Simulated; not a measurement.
## RbZnCl3 (model structure): convergence and level of theory in optics

Settings are changed, step by step, from a base run on RbZnCl3 (model structure). The cell was made here by substitution or stacking, whether or not such a phase is known. It was built so: All F replaced by Cl and K replaced by Rb in the Pm-3m structure of KZnF3. The cell given below was relaxed beforehand with the program.

Main program and level: unnamed code; DFT, PBE, plane-wave PAW, default files, scalar-relativistic, independent-particle optical response without local fields.

### Step 1. The starting structure

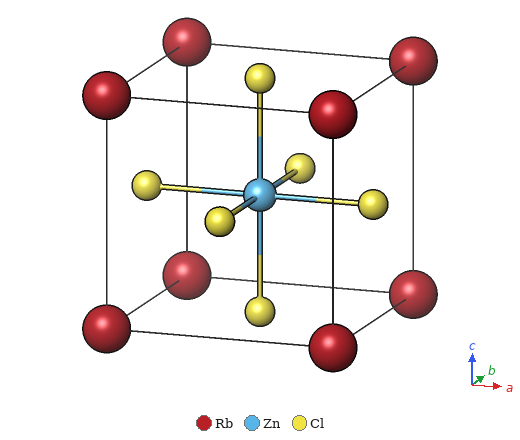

The cell as given, slightly off an axis (rubidium red, zinc blue, chlorine yellow). Some periodic images of atoms are drawn too.

Coordinates:

```cif
data_structure
_symmetry_space_group_name_H-M 'P 1'
_symmetry_Int_Tables_number 1
_cell_length_a 5.0088
_cell_length_b 5.0088
_cell_length_c 5.0088
_cell_angle_alpha 90.000
_cell_angle_beta 90.000
_cell_angle_gamma 90.000
_cell_volume 125.66
loop_
_atom_site_label
_atom_site_type_symbol
_atom_site_fract_x
_atom_site_fract_y
_atom_site_fract_z
_atom_site_occupancy
Rb1 Rb 0.00000 0.00000 0.00000 1
Zn2 Zn 0.50000 0.50000 0.50000 1
Cl3 Cl 0.50000 0.00000 0.50000 1
Cl4 Cl 0.00000 0.50000 0.50000 1
Cl5 Cl 0.50000 0.50000 0.00000 1
```

### Step 2. Spectrum

The spectrum is a sum over vertical transitions between filled and empty bands at the fixed density, so many empty bands are needed.

The input, input.yaml:

```yaml
crystal:
  lattice:
    - [5.0087695709, 0.0, 0.0]
    - [0.0, 5.0087695709, 0.0]
    - [0.0, 0.0, 5.0087695709]
  atoms:
    - { symbol: Rb, position: [0.0, 0.0, 0.0] }
    - { symbol: Zn, position: [0.5, 0.5, 0.5] }
    - { symbol: Cl, position: [0.5, 0.0, 0.5] }
    - { symbol: Cl, position: [0.0, 0.5, 0.5] }
    - { symbol: Cl, position: [0.5, 0.5, 0.0] }
kpoints:
  mp_grid: { grid: [5, 5, 5] }
scf:
  occupations: { method: fixed }
hamiltonian:
  xc: pbe
  pseudopotentials: { kind: paw }
output:
  optics:
    e_range: [0, 20]
    de: 0.05
    sigma: 0.2
    nscf_kmesh: { grid: [5, 5, 5] }
    bands: auto
```

On the command line:

```
$ dft run input.yaml --threads 2 --pin off --max-ram 5120MiB --backend cpu --events-out ev --progress --plain --runs-dir out
```

Numbers of over 12 decimals in the logs are rounded to 6 here.

The log of the run:

```text
[...]
Crystal: 5 atoms, lattice volume = 125.659 Å³
Basis set: ecut = 420 eV, 2517 PW (Γ)
Bands: 26, of which v1, the nominal top of the filled ones, is band 21 counted from 1 (20 counted from 0)
[...]
Space group: Pm-3m (ITA 221), of the structure as read, at distance tolerance 5.0e-5 Å
k-points: 10 of 125
[...]
preconditioner: auto → Resta (q_TF=auto, 2.273 Å⁻¹)  ε∞=3.9  [insulator: Δε(μ)=1.461 eV  Ē_g=12.389 eV  n_scr=26 (ndim 8)  ℏωp=21.0 eV  f_vac=0.028  ε∞_Penn≈3.9]
[...]
SCF 1 converged in 9 iterations: F = -9831.992650 eV  dr2 = 2.13e-12
[...]
SCF converged after 9 iterations
Free energy (F): -9831.992650 eV
[...]
Fermi energy:    2.821456 eV
[...]
(head of the table of spectra)
# eps_inf(xx yy zz) = 3.886820 3.886820 3.886820
# eps_inf_bands = all
# eps_inf_summed_bands(xx yy zz) = 3.865397 3.865397 3.865397
# eps_inf_completed(xx yy zz) = 3.886820 3.886820 3.886820
# k_sum = mesh_cells
# eps2_relative_error = 0.0004
# eps_inf_relative_error = 0.0037
# f_sum_n_eff(xx yy zz) = 29.566504 29.566504 29.566504 of n_electrons = 42.000000
# f_sum_n_eff_momentum_only(xx yy zz) = 36.216901 36.216901 36.216901
# n_bands = 99
# n_bands_set_by = photon_energy
# valid_up_to_ev = 37.149727
# evaluated_top_ev = 64.600000
# all_electron_strengths = true
# band_completion = completed
# lanczos_steps = 7
# wanted_up_to_ev = 27.908000
# change_inside_cells = 0.0002 (estimated)
```

Elapsed: 47 s, on 2 threads of AMD EPYC 7R43, shared host; peak memory 0.73 GiB.

Read-outs, printed or worked out from the files:

- electronic dielectric constant ε∞, mean over x, y and z (by symmetry where fewer were run): 3.887
- absorption onset, first axis (α over 10⁴ cm⁻¹, or the direct gap if that lies higher): 1.834 eV
- main peak of Im epsilon, first axis: 9.324 eV
- photocurrent from vertical transitions in a film 500 nm thick on a perfect mirror (two passes), AM1.5G, no front reflection, all carriers collected: 17.85 mA/cm²
- least direct gap on the mesh: 1.806 eV
- bands summed: 99
- spectra valid up to: 37.15 eV
- program's estimate of the k-sum error in Im epsilon: 0.04 %
- electrons in the f-sum: 29.57

The Im ε, any direction has structure finer than the step of the table below, so its rows give means over 2 eV, whole bins alone (the curve runs from 0 to 20 eV). Peaks (eV: height): 5.5: 2.81, 9.3: 4.88, 11.9: 3.65, 17.4: 2.12.

The Im ε, any direction by photon energy; means over each step:

| photon energy (eV) | Im ε, any direction |
| --- | --- |
| 2 | 0.373 |
| 4 | 1.08 |
| 6 | 2.48 |
| 8 | 3.39 |
| 10 | 3.55 |
| 12 | 2.74 |
| 14 | 1.47 |
| 16 | 1.67 |
| 18 | 1.70 |

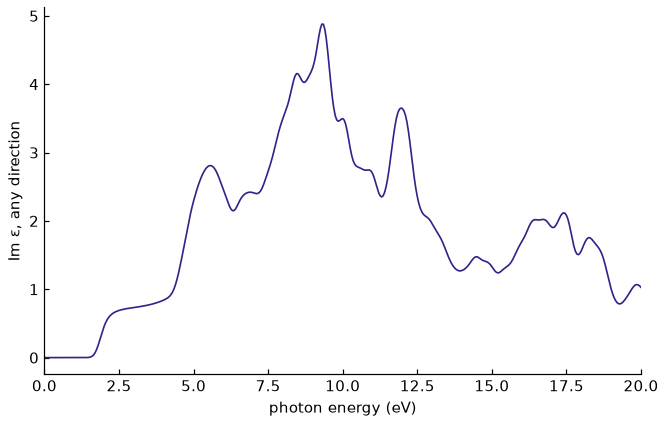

Im ε, any direction against photon energy.

### Step 3. Sum at the mesh points, shifted, 5×5×5

How good is the plain sum over mesh points?

input.yaml: that of step 2 with these lines changed.

```diff
@@ -23,3 +23,4 @@
     sigma: 0.2
-    nscf_kmesh: { grid: [5, 5, 5] }
+    nscf_kmesh: { grid: [5, 5, 5], shift: [0.5, 0.5, 0.5] }
+    kdotp_interpolation: "off"
     bands: auto
```

The log of the run:

```text
[...]
Crystal: 5 atoms, lattice volume = 125.659 Å³
Basis set: ecut = 420 eV, 2517 PW (Γ)
Bands: 26, of which v1, the nominal top of the filled ones, is band 21 counted from 1 (20 counted from 0)
[...]
k-points: 10 of 125
[...]
SCF 1 converged in 9 iterations: F = -9831.992650 eV  dr2 = 2.13e-12
[...]
SCF converged after 9 iterations
Free energy (F): -9831.992650 eV
[...]
Fermi energy:    2.821456 eV
[...]
(head of the table of spectra)
# eps_inf(xx yy zz) = 3.884618 3.884618 3.884618
# eps_inf_bands = all
# eps_inf_summed_bands(xx yy zz) = 3.863088 3.863088 3.863088
# eps_inf_completed(xx yy zz) = 3.884618 3.884618 3.884618
# k_sum = mesh_points (output.optics.kdotp_interpolation: off)
# eps_inf_relative_error = 0.0033
# f_sum_n_eff(xx yy zz) = 29.560227 29.560227 29.560227 of n_electrons = 42.000000
# f_sum_n_eff_momentum_only(xx yy zz) = 36.213803 36.213803 36.213803
# n_bands = 99
# n_bands_set_by = photon_energy
# valid_up_to_ev = 37.350153
# evaluated_top_ev = 64.100000
# all_electron_strengths = true
# band_completion = completed
# lanczos_steps = 7
# wanted_up_to_ev = 27.908000
```

The job ended after 16 s (2 threads; peak memory 0.44 GiB).

This step gave:

* electronic dielectric constant ε∞, mean over x, y and z (by symmetry where fewer were run): 3.885
* least direct gap on the mesh: 2.447 eV
* spectra valid up to: 37.35 eV
* electrons in the f-sum: 29.56

The sum runs over mesh points 0.25 Å⁻¹ apart with no interpolation, so peaks are partly noise of the mesh and static values carry its error.

The Im ε has structure finer than the step of the table below, so its rows give means over 1 eV, whole bins alone (the curve runs from 0 to 20 eV). Peaks (eV: height): base run 5.5: 2.81, 9.3: 4.88, 11.9: 3.65, 17.4: 2.12; sum at the mesh points, shifted, 5×5×5 4.8: 2.79, 5.5: 3.59, 6.6: 3.29, 7.4: 3.74, 8.9: 5.42, 10.1: 3.70, 12.1: 3.97.

The runs together. Im ε against photon energy; means over each step:

| photon energy (eV) | base run | sum at the mesh points, shifted, 5×5×5 |
| --- | --- | --- |
| 1 | 2.0e-4 | 0 |
| 2 | 0.389 | 0.527 |
| 3 | 0.732 | 0.347 |
| 4 | 0.885 | 1.21 |
| 5 | 2.19 | 1.98 |
| 6 | 2.47 | 2.47 |
| 7 | 2.44 | 2.78 |
| 8 | 3.49 | 3.19 |
| 9 | 4.37 | 4.52 |
| 10 | 3.41 | 3.41 |
| 11 | 2.61 | 2.55 |
| 12 | 3.19 | 3.20 |
| 13 | 1.93 | 1.90 |
| 14 | 1.36 | 1.37 |
| 15 | 1.35 | 1.40 |
| 16 | 1.70 | 1.64 |
| 17 | 2.01 | 2.05 |
| 18 | 1.70 | 1.70 |
| 19 | 1.12 | 1.09 |

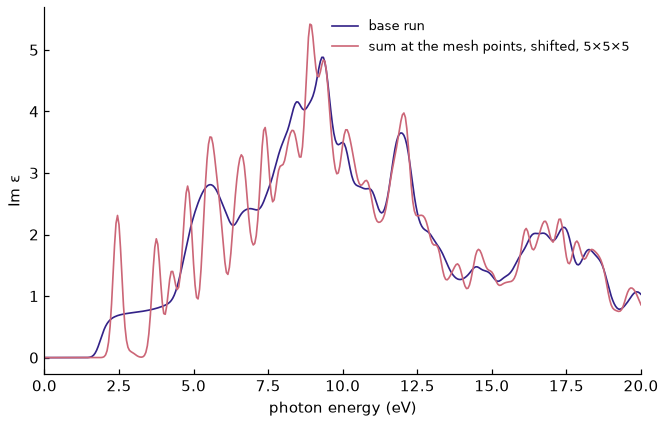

Im ε against photon energy.

ε∞ hardly moves (3.887 to 3.885) and the least direct gap goes from 1.81 to 2.45 eV, in 33 % of the base run's time.

### Step 4. Spin-orbit coupling

Does spin-orbit coupling matter here? It needs spinor wave functions, so it costs several times more.

This step: DFT, PBE, plane-wave PAW, default files, with spin-orbit coupling, independent-particle optical response without local fields.

input.yaml, the sections that differ from step 3:

```yaml
hamiltonian:
  xc: pbe
  pseudopotentials: { kind: paw_fr }
magnetization:
  noncollinear: true
  spin_orbit: true
output:
  optics:
    e_range: [0, 15]
    de: 0.05
    sigma: 0.2
    nscf_kmesh: { grid: [5, 5, 5] }
    bands: { spectra_wanted_up_to: 15 }
# crystal, kpoints, scf: as in step 3
```

The log of the run:

```text
[...]
Crystal: 5 atoms, lattice volume = 125.659 Å³
Basis set: ecut = 420 eV, 2517 PW (Γ)
Bands: 52, of which v1, the nominal top of the filled ones, is band 42 counted from 1 (41 counted from 0)
[...]
k-points: 10 of 125
[...]
SCF 1 converged in 12 iterations: F = -9832.600480 eV  dr2 = 1.48e-12
[...]
SCF converged after 12 iterations
Magnetization: |M| = 0.0000 μB,  M = (+0.0000, +0.0000, +0.0000) μB
[...]
Free energy (F): -9832.600480 eV
[...]
Fermi energy:    2.844991 eV
[...]
(head of the table of spectra)
# eps_inf(xx yy zz) = 3.888787 3.888787 3.888787
# eps_inf_bands = all
# eps_inf_summed_bands(xx yy zz) = 3.848234 3.848234 3.848234
# eps_inf_completed(xx yy zz) = 3.888787 3.888787 3.888787
# k_sum = mesh_cells
# eps2_relative_error = 0.0005
# eps_inf_relative_error = 0.0040
# f_sum_n_eff(xx yy zz) = 27.395496 27.395496 27.395496 of n_electrons = 42.000000
# f_sum_n_eff_momentum_only(xx yy zz) = 33.758810 33.758810 33.758810
# n_bands = 122
# n_bands_set_by = photon_energy
# valid_up_to_ev = 21.578859
# evaluated_top_ev = 50.400000
# all_electron_strengths = true
# band_completion = completed
# lanczos_steps = 7
# wanted_up_to_ev = 15.000000
# change_inside_cells = 0.0001 (estimated)
```

It took 4.5 min on 2 threads; peak memory 1.4 GiB.

Read-outs, printed or worked out from the files:

```
electronic dielectric constant ε∞, mean over x, y and z (by symmetry where fewer were run)                                                          : 3.889
absorption onset, first axis (α over 10⁴ cm⁻¹, or the direct gap if that lies higher)                                                               : 1.826 eV
main peak of Im epsilon, first axis                                                                                                                 : 9.323 eV
photocurrent from vertical transitions in a film 500 nm thick on a perfect mirror (two passes), AM1.5G, no front reflection, all carriers collected : 18.57 mA/cm²
least direct gap on the mesh                                                                                                                        : 1.758 eV
bands summed                                                                                                                                        : 122
spectra valid up to                                                                                                                                 : 21.58 eV
program's estimate of the k-sum error in Im epsilon                                                                                                 : 0.05 %
electrons in the f-sum                                                                                                                              : 27.40
```

The runs together. Table of Im ε by photon energy; read off at these points:

| photon energy (eV) | base run | spin-orbit coupling |
| --- | --- | --- |
| 1.0 | 0 | 0 |
| 2.0 | 0.457 | 0.453 |
| 3.0 | 0.733 | 0.733 |
| 4.0 | 0.842 | 0.844 |
| 5.0 | 2.29 | 2.29 |
| 5.6 | 2.81 | 2.81 |
| 6.0 | 2.46 | 2.46 |
| 7.0 | 2.41 | 2.42 |
| 8.0 | 3.51 | 3.50 |
| 9.0 | 4.25 | 4.24 |
| 9.3 | 4.88 | 4.87 |
| 10.0 | 3.50 | 3.51 |
| 11.0 | 2.69 | 2.69 |
| 12.0 | 3.64 | 3.65 |
| 13.0 | 1.96 | 1.96 |
| 14.0 | 1.27 | 1.30 |
| 15.0 | 1.33 | 1.37 |
| 16.0 | 1.70 | - |
| 17.0 | 1.91 | - |
| 17.4 | 2.12 | - |
| 18.0 | 1.57 | - |
| 19.0 | 1.00 | - |
| 20.0 | 1.03 | - |

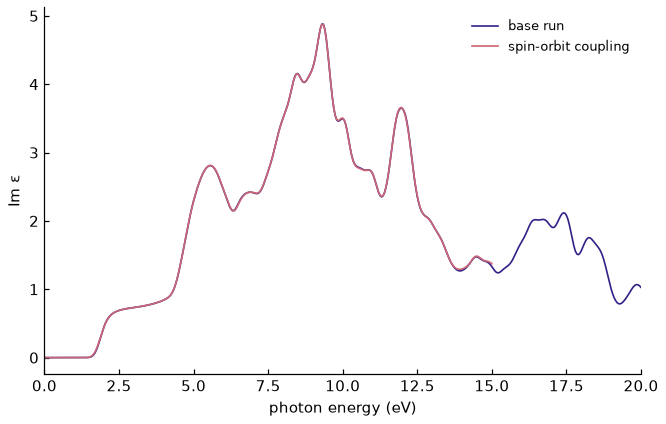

Im ε against photon energy.

ε∞ stays at 3.89, the least direct gap goes from 1.81 to 1.76 eV, the onset stays at 1.83 eV and the main peak stays at 9.32 eV, at 5.7 times the base run's time.

### Step 5. Static response, r2SCAN

A static field by perturbation theory: the induced potential is included, and the Born charges come with it.

This step: DFT, r2SCAN, plane-wave PAW, default files, scalar-relativistic, static field response by perturbation theory with local fields.

input.yaml, the sections that differ from step 4:

```yaml
hamiltonian:
  xc: r2scan
  pseudopotentials: { kind: paw }
dielectric: {}
# crystal, kpoints, scf: as in step 4
# magnetization: removed
# output: removed
```

The log of the run:

```text
[...]
Crystal: 5 atoms, lattice volume = 125.659 Å³
Basis set: ecut = 500 eV, 3191 PW (Γ), exchange–correlation on 160×160×160 points (64 copies of the dense FFT grid, shifted against one another)
Bands: 26, of which v1, the nominal top of the filled ones, is band 21 counted from 1 (20 counted from 0)
[...]
k-points: 18 of 125 (irreducible under 8 space group operations, time reversal used)
[...]
SCF 1 converged in 9 iterations: F = -9862.773536 eV  dr2 = 3.14e-11
[...]
DFPT response loops at Γ: preconditioner auto → Resta (q_TF=auto, 2.273 Å⁻¹)  ε∞=5.3 (no band partly filled); β = 1.00, the filter's whole step (`scf.mixing.beta` (0.50) is not read by the response loops at its default; to damp them type it under 1.00, their step now; it binds the ground state too); Broyden in place of MSR1
[...]
Bands: 22, of which v1, the nominal top of the filled ones, is band 21 counted from 1 (20 counted from 0)
k-points: 10 of 216
[...]
SCF 1 converged in 4 iterations: F = -9862.748536 eV  dr2 = 7.79e-9
DFPT response loops at Γ: preconditioner auto → none (the input reference at scf.mixing.eps_inf says where Resta's filter doesn't serve); β = 0.50; Broyden in place of MSR1
SCF converged after 9 iterations
Free energy (F): -9862.773536 eV
[...]
Fermi energy:    2.427765 eV
[...]
ε∞ (high-frequency dielectric tensor):
[...]
solved inside a basis spanned on kpoints, on 6×6×6 k-points, its susceptibility summed on 10×10×10: ε∞ is read to err by 1.0e-2, Z* by 1.3e-2 e (field_mesh: kpoints solves on kpoints); Z* is corrected for what the basis lacks
```

It took 2.2 min on 2 threads; peak memory 1.4 GiB.

Read-outs, printed or worked out from the files:

* electronic dielectric constant ε∞, mean over x, y and z (by symmetry where fewer were run): 3.294

ε∞ with local fields:

```
3.29 0.00 0.00
0.00 3.29 0.00
0.00 0.00 3.29
```

Diagonal elements. Born, by row:

| atom | Z*xx (e) | Z*yy (e) | Z*zz (e) |
| --- | --- | --- | --- |
| Rb1 | 1.257 | 1.257 | 1.257 |
| Zn2 | 2.846 | 2.846 | 2.846 |
| Cl3 | -0.842 | -2.419 | -0.842 |
| Cl4 | -2.419 | -0.842 | -0.842 |
| Cl5 | -0.842 | -0.842 | -2.419 |

The ε∞ with local fields is isotropic, 3.29.

### Step 6. Norm-conserving files

Norm-conserving potentials need a higher cutoff and treat the core region otherwise than PAW, so they check the potentials.

This step: DFT, PBE, plane waves, norm-conserving files, scalar-relativistic, independent-particle optical response without local fields.

input.yaml: that of step 5 with these lines changed.

```diff
@@ -16,4 +16,10 @@
 hamiltonian:
-  xc: r2scan
-  pseudopotentials: { kind: paw }
-dielectric: {}
+  xc: pbe
+  pseudopotentials: { kind: nc }
+output:
+  optics:
+    e_range: [0, 20]
+    de: 0.05
+    sigma: 0.2
+    nscf_kmesh: { grid: [5, 5, 5] }
+    bands: auto
```

The log of the run:

```text
[...]
Crystal: 5 atoms, lattice volume = 125.659 Å³
Basis set: ecut = 1142.878222 eV, 11067 PW (Γ)
Bands: 30, of which v1, the nominal top of the filled ones, is band 25 counted from 1 (24 counted from 0)
[...]
k-points: 10 of 125
[...]
SCF 1 converged in 8 iterations: F = -7767.971453 eV  dr2 = 9.71e-9
[...]
SCF converged after 8 iterations
Free energy (F): -7767.971453 eV
[...]
Fermi energy:    3.333083 eV
[...]
(head of the table of spectra)
# eps_inf(xx yy zz) = 3.897872 3.897872 3.897872
# eps_inf_bands = all
# eps_inf_summed_bands(xx yy zz) = 3.876530 3.876530 3.876530
# eps_inf_completed(xx yy zz) = 3.897872 3.897872 3.897872
# k_sum = mesh_cells
# eps2_relative_error = 0.0005
# eps_inf_relative_error = 0.0038
# f_sum_n_eff(xx yy zz) = 30.922304 30.922304 30.922304 of n_electrons = 50.000000
# f_sum_n_eff_momentum_only(xx yy zz) = 39.768173 39.768173 39.768173
# n_bands = 113
# n_bands_set_by = photon_energy
# valid_up_to_ev = 39.537898
# evaluated_top_ev = 167.850000
# band_completion = completed
# lanczos_steps = 10
# wanted_up_to_ev = 30.450125
# change_inside_cells = 0.0001 (estimated)
```

It took 1.7 min on 2 threads; peak memory 1.3 GiB.

This step gave:

- electronic dielectric constant ε∞, mean over x, y and z (by symmetry where fewer were run): 3.898
- absorption onset, first axis (α over 10⁴ cm⁻¹, or the direct gap if that lies higher): 1.837 eV
- main peak of Im epsilon, first axis: 9.328 eV
- photocurrent from vertical transitions in a film 500 nm thick on a perfect mirror (two passes), AM1.5G, no front reflection, all carriers collected: 17.79 mA/cm²
- least direct gap on the mesh: 1.808 eV
- bands summed: 113
- spectra valid up to: 39.54 eV
- electrons in the f-sum: 30.92

The Im ε has structure finer than the step of the table below, so its rows give means over 1 eV, whole bins alone (the curve runs from 0 to 20 eV). Peaks (eV: height): base run 5.5: 2.81, 9.3: 4.88, 11.9: 3.65, 17.4: 2.12; norm-conserving files 5.6: 2.79, 9.3: 4.89, 11.9: 3.68, 17.4: 2.16.

The runs together. Table of Im ε by photon energy; means over each step:

| photon energy (eV) | base run | norm-conserving files |
| --- | --- | --- |
| 1 | 2.0e-4 | 1.9e-4 |
| 2 | 0.389 | 0.386 |
| 3 | 0.732 | 0.726 |
| 4 | 0.885 | 0.873 |
| 5 | 2.19 | 2.16 |
| 6 | 2.47 | 2.48 |
| 7 | 2.44 | 2.43 |
| 8 | 3.49 | 3.51 |
| 9 | 4.37 | 4.38 |
| 10 | 3.41 | 3.44 |
| 11 | 2.61 | 2.64 |
| 12 | 3.19 | 3.21 |
| 13 | 1.93 | 1.95 |
| 14 | 1.36 | 1.38 |
| 15 | 1.35 | 1.37 |
| 16 | 1.70 | 1.72 |
| 17 | 2.01 | 2.03 |
| 18 | 1.70 | 1.74 |
| 19 | 1.12 | 1.14 |

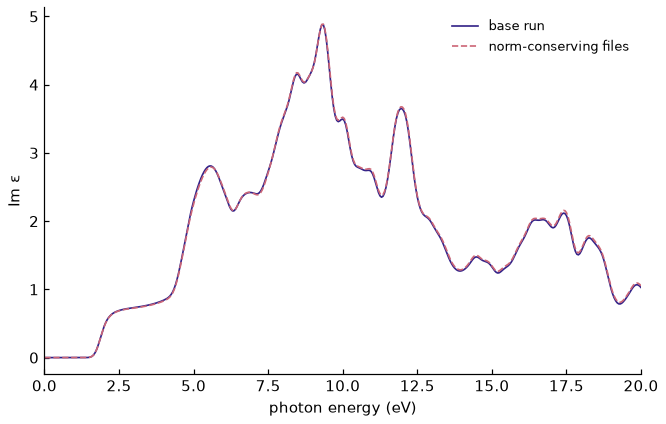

Im ε against photon energy.

ε∞ goes from 3.89 to 3.90, the least direct gap stays at 1.81 eV, the onset hardly moves (1.834 to 1.837 eV) and the main peak hardly moves (9.324 to 9.328 eV), at 2.2 times the base run's time.

### Step 7. The ladder

Missteps, static runs and runs along another axis are left out of this table.

Times are for 2 threads of AMD EPYC 7R43, shared host. The runs compared:

| no. | run | least direct gap on the mesh (eV) | electronic dielectric constant ε∞, mean over x, y and z (by symmetry where fewer were run) | time | memory (GiB) |
| --- | --- | --- | --- | --- | --- |
| 1 | spectrum | 1.806 | 3.887 | 47 s | 0.73 |
| 2 | sum at the mesh points, shifted, 5×5×5 (k not converged) | 2.447 | 3.885 | 16 s | 0.44 |
| 3 | spin-orbit coupling | 1.758 | 3.889 | 4.5 min | 1.4 |
| 4 | norm-conserving files | 1.808 | 3.898 | 1.7 min | 1.3 |

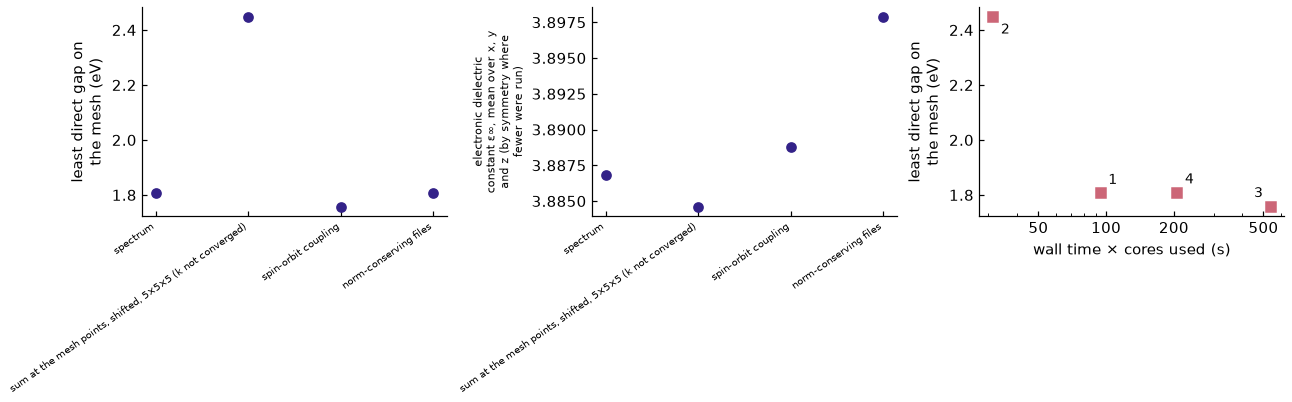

The series as plots; the last panel sets the first result against cost, with the runs numbered as in the table.

### Step 8. What came out

| Item | Value |
| --- | --- |
| electronic dielectric constant ε∞, mean over x, y and z (by symmetry where fewer were run) (independent particles) | 3.89 |
| absorption onset, first axis (α over 10⁴ cm⁻¹, or the direct gap if that lies higher) | 1.83 eV |
| main peak of Im epsilon, first axis | 9.32 eV |
| photocurrent from vertical transitions in a film 500 nm thick on a perfect mirror (two passes), AM1.5G, no front reflection, all carriers collected | 17.8 mA/cm² |
| electronic dielectric constant ε∞, mean over x, y and z (by symmetry where fewer were run) (static response, r2SCAN) | 3.29 |

ε∞ changes by under 1 % in “norm-conserving files”, “sum at the mesh points, shifted, 5×5×5” and “spin-orbit coupling”. The absorption coefficient passes 10⁴ cm⁻¹ at 1.83 eV, inside the visible range. Across the runs of step 7 the least direct gap on the mesh runs from 1.76 eV (spin-orbit coupling) to 2.45 eV (sum at the mesh points, shifted, 5×5×5 (k not converged)), while the wall time spans a factor of 17. In the base spectrum excitons and phonon-assisted transitions are missing, and so are local fields; PBE gaps are as a rule too small, which pulls the onset down and ε∞ up. In the base run ε includes the program's bounded estimate of what the bands above those summed add.

[Logs are printed without paths, hosts, clocks, repeated set-up lines and the standing remarks that a program may print on its own settings, such as how far it seeks lower states.]

[Hosts, paths, dates, database ids (printed as entryN), source tags and the programs' standing remarks are cut or masked in the printed files.]
